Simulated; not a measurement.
# V_Th in ThCl4 (I4_1/amd), charge −4, part 2 of 2

Wanted: the geometry of V_Th at charge −4 in ThCl4 (I4_1/amd), and the states that it brings. We take a cell of 80 host atoms with 1 Th taken out.

Plane-wave PAW DFT, PBEsol; relaxation and single points of a defect supercell at fixed charge in a uniform background.

So far: The structure; Geometry, PBEsol.

**3. Single point on the relaxed structure**

Level of this step: plane-wave PAW DFT, PBEsol; single point of a supercell at fixed charge in a uniform background; PAW set soft_1.

The energy is taken again at one point at (¼, ¼, ¼), on the same structure. This run also reports how far each state near the gap is spread.

The sampling is now one point at (¼, ¼, ¼).

File qm4.semi/input.yaml:

```yaml
crystal:
  checkpoint: "../qm4.relax.run"
  host: checkpoint
total_charge: -4
basis:
  ecutwfc: 420
  xc_grid: 2
hamiltonian:
  xc: pbesol
  pseudopotentials: { kind: paw, paw: { folder: soft_1 }, xc_functional: pbe }
kpoints:
  mp_grid: { grid: [1, 1, 1], shift: [0.25, 0.25, 0.25] }
scf:
  occupations: { method: fermi_dirac, width: 0.01 }
  max_iter: 100
output:
  forces: true
  charged_corrections:
    epsilon: [4.05, 4.05, 3.65]
    static_epsilon: [11.69, 11.69, 6.61]
    defect_position: [0.5, 0.5, 0.5]
  eigenvalues: true
  eigenstates: { localisation: true }
  populations: true
checkpoint:
  read: "../qm4.relax.run"
  write: "../qm4.semi.run"
  compress: false
  write_wavefunctions: false
  write_every: 100000
```

Run with:

```
$ dft run input.yaml --threads 8 --pin off --max-ram 17899MiB --backend cpu --events-out ev --progress --plain --runs-dir out
```

Numbers of over 12 decimals in the logs are rounded to 6 here.

Output:

```text
[...]
crystal.checkpoint: the structure is that of <dir>, a `relax` run, at its step 8: its result, under pbesol at a charge of -4 e; 79 atoms read, 0 with a starting moment; crystal.structure_sha256 for this input is
Th: projections on atomic orbitals take those of the free atom [Xe 4f14 5d10] 5f0 6s2 6p6 6d2 7s2, of charge +0.00 (hamiltonian.pseudopotentials.projection_atoms); [...]
[...]
Crystal: 79 atoms, lattice volume = 2140.224 Å³
Basis set: ecut = 420 eV, 41909 PW (Γ), exchange–correlation on 192×192×192 points (8 copies of the dense FFT grid, shifted against one another)
Bands: 395, of which v1, the nominal top of the filled ones, is band 316 counted from 1 (315 counted from 0)
Symmetry: 1 space group operations
[...]
k-points: 1
[...]
Stability of the state it starts from, as read at its close in the unpolarized treatment: not read negative (Ritz values of 1 − χ₀K, real part plus size of imaginary part, from 1.1 to 1.7, by its mixing steps under no symmetry)
[...]
iter 1 solved again at ethr=9.04e-7 eV; its pass at ethr=3.10e-3 eV (dr2=5.71e-3 eV) is discarded
[...]
SCF iter   6: F=-263958.649783 eV  HF=-263958.649783 eV  |F-HF|=1.11e-9  |Δ(HF+E_count)|=   6.92e-8  Δρ=6.88e-7  dr2=2.20e-8  ethr=1.58e-11  ⟨swp⟩=6.0  Hψ=1323  notcnv=0
SCF 1 converged in 6 iterations: F = -263958.649783 eV  dr2 = 2.20e-8
[...]
SCF converged after 6 iterations
Free energy (F): -263958.649783 eV
[...]
Internal energy: -263958.649783 eV  (E = F + TS)
E sigma→0 (E₀):  -263958.649783 eV
Fermi energy:    5.889687 eV
[...]
--- Forces (eV/Å), atoms counted from 1 ---
  atom   1  Th    -0.00813095    -0.00161869    -0.00343745
  atom   2  Th     0.00272096    -0.00318682     0.00305447
  [... 6 atoms left out ...]
  atom   9  Cl     0.00076143     0.00235623     0.00621882
  atom  10  Cl    -0.00263493     0.00081920     0.00818228
  [... 3 atoms left out ...]
  atom  14  Cl    -0.00227613    -0.00276114     0.00491335
  [... 33 atoms left out ...]
  atom  48  Cl     0.00097341     0.00196742    -0.00717454
  [... 4 atoms left out ...]
  atom  53  Cl    -0.00076102    -0.00043011     0.00875531
  [... 13 atoms left out ...]
  atom  67  Cl     0.00095344    -0.00252919    -0.00868054
  [... 3 atoms left out ...]
  atom  71  Th    -0.00502243     0.00600395     0.00164096
  [... 2 atoms left out ...]
  atom  74  Cl    -0.00419949    -0.00206332    -0.00255616
  atom  75  Cl     0.00412186     0.00677703    -0.00847595
  [... 4 atoms left out ...]
  max |Σ_I F_I| component: 1.66e-6 eV/Å
[...]
F Makov-Payne    = n/a  (the rows are of the electrons' constant alone; dft place-levels tells what screens the charge)
[...]
--- Band table (eV) ---
[...]
--- Löwdin populations: 79 sites ---
  site symbol       q [e]
     0     Th     11.3787
     1     Th     11.3460
  [... 6 atoms left out ...]
     8     Cl      7.2178
     9     Cl      7.2045
  [... 3 atoms left out ...]
    13     Cl      7.2040
  [... 33 atoms left out ...]
    47     Cl      7.2178
  [... 4 atoms left out ...]
    52     Cl      7.2179
  [... 13 atoms left out ...]
    66     Cl      7.2044
  [... 3 atoms left out ...]
    70     Th     11.3786
  [... 2 atoms left out ...]
    73     Cl      7.2175
    74     Cl      7.2044
  [... 4 atoms left out ...]
  spilling = 0.003282 (of n_electrons = 632.000000)
```

It took 33 s on 8 threads of Arm Neoverse V2, shared host; peak memory 4.2 GiB; 4.1 min of CPU time.

In the SCF lines HF is the Harris–Foulkes energy and dr2 the Hartree energy of the density residual, in eV; the loop may stop once dr2 is under the threshold and the program's other checks hold. Hψ counts applications of the Hamiltonian.

Under PBEsol at one point at (¼, ¼, ¼) the largest force component on this structure is 0.02 eV/Å.

States next to the filling edge at the first k-point, on the run's own zero (eigenstates.tsv). The participation number counts the atoms that a state is spread over, of 79; bands count from 0.

```csv
spin,band,energy (eV),occupation,participation,largest share on,share
both,310,3.821,2.00,23.9,Cl48,0.09
both,311,3.881,2.00,6.7,Cl74,0.20
both,312,4.231,2.00,11.9,Cl74,0.12
both,313,4.274,2.00,10.4,Cl48,0.14
both,314,4.283,2.00,10.6,Cl9,0.13
both,315,4.349,2.00,9.5,Cl53,0.16
both,316,7.435,0.00,5.3,Th12,0.39
both,317,7.447,0.00,5.2,Th12,0.38
both,318,7.450,0.00,4.6,Th12,0.42
both,319,7.474,0.00,4.4,Th12,0.44
both,320,7.489,0.00,9.6,Th12,0.18
```

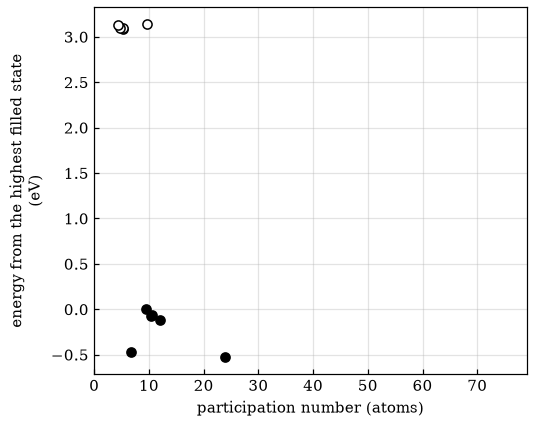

States next to the filling edge at the first k-point: energy against spread. Filled marks are occupied, open marks empty.

Under PBEsol at one point at (¼, ¼, ¼), the highest filled state is spread over 9 of 79 atoms, and the lowest empty one, 3.09 eV above it, is spread over 5 of 79 atoms.

Valence electrons by atom (Löwdin), nearest atoms first, with the excess over far atoms of the same element, which can also hold differences between inequivalent host sites (the log counts sites from 0):

```csv
atom,distance from the centre (Å),electrons,excess
Cl53,2.71,7.218,0.034
Cl48,2.71,7.218,0.033
Cl74,2.71,7.217,0.033
Cl9,2.72,7.218,0.033
Cl10,3.36,7.204,0.020
Cl75,3.36,7.204,0.020
Cl14,3.36,7.204,0.020
Cl67,3.36,7.204,0.020
```

**4. Summary of results**

```
charge                                                                 : −4
total moment                                                           : none, the run has no spin polarisation
energy gained in the first finished relaxation of this state as set up : 3.98 eV, from the randomly displaced start
largest displacement from the ideal sites                              : 0.48 Å
atoms nearest to the centre                                            : Cl 2.71, Cl 2.71, Cl 2.71, Cl 2.72, Cl 3.36, Cl 3.36, Cl 3.36, Cl 3.36 Å
highest filled state at the first k-point                              : spread over 9 of 79 atoms
lowest empty state at the first k-point                                : 3.09 eV above it, spread over 5 of 79 atoms
```

In words: At charge −4 the cell relaxes by 3.98 eV from its start (a figure that depends in part on that start) in its first finished relaxation; after the last one (PBEsol) atoms stand up to 0.48 Å from the ideal sites; at the first k-point the highest filled state is spread over 9 of 79 atoms and the lowest empty one lies 3.09 eV above it. The energy fell by 3.978 eV from the randomly displaced start; against the sites as typed, Cl14 ends farthest off, by 0.48 Å, once the mean shift is taken out. Keep in mind: one k-point off the zone centre stands for the whole zone; PBEsol makes the gap too small and tends to spread out bound carriers; spin–orbit coupling, which can matter with heavy atoms, is left out.

[Logs are printed without paths, hosts, clocks, repeated set-up lines and the standing remarks that a program may print on its own settings, such as how far it seeks lower states.]

[Hosts, paths, dates, database ids (printed as entryN), source tags and the programs' standing remarks are cut or masked in the printed files.]

[A defect's name tells the site on which it was built; relaxed atoms can leave that site.]

[For some hosts the program warned that the k-mesh of the response run may be too coarse for force constants and the static dielectric constant; such warnings are not shown here.]
